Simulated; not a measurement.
# AlN: Seebeck coefficient, conductivity and power factor with holes

AlN, cubic, space group F4̄3m (No. 216); a = 4.368 Å, at 300 K. The bands were computed in the unnamed code with PBE on 24 × 24 × 24 k-points. Transport follows from them with one relaxation time τ for all states and with bands that stay as they are when carriers are added.

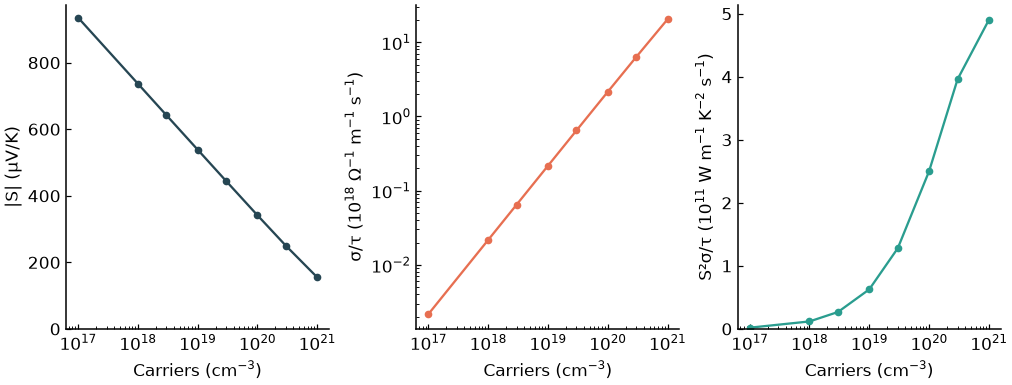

|S| falls with doping while the conductivity rises, so their combination S²σ has a best doping. Here S²σ/τ still rises at 10²¹ cm⁻³, the heaviest doping shown, where |S| is 155 µV/K. To turn this into a power factor one needs τ, which these bands don't give: with τ = 10 fs it would be 49 µW cm⁻¹ K⁻². Whether the crystal can be doped that far is another question. AlN normally takes another structure (P6₃mc).

Measured cost of this study's runs, whether or not they are used above (AlN, 2 atoms), all on 4 threads of Arm Neoverse V1, shared host:

| program | run | level | k-mesh | cutoff | dense mesh | wall time |
| --- | --- | --- | --- | --- | --- | --- |
| unnamed code | SCF | PBE, spin-orbit | 10×10×10 | 420 eV | – | 1.6 s |
| unnamed code | SCF, dense-mesh levels and bands, from a saved state | PBE, spin-orbit | 10×10×10 | 420 eV | 22×22×22 | 8.2 s |
| unnamed code | SCF and states at listed k-points, from a saved state | PBE, spin-orbit | 10×10×10 | 420 eV | – | 4.4 s |
| BoltzTraP2 | BoltzTraP2 interpolation and integration | PBE, spin-orbit | – | – | 22×22×22 | 10 s |
| unnamed code | SCF | PBE | 10×10×10 | 420 eV | – | 0.55 s |
| unnamed code | SCF, dense-mesh levels and bands, from a saved state | PBE | 10×10×10 | 420 eV | 24×24×24 | 2.3 s |
| unnamed code | SCF and states at listed k-points, from a saved state | PBE | 10×10×10 | 420 eV | – | 1.2 s |
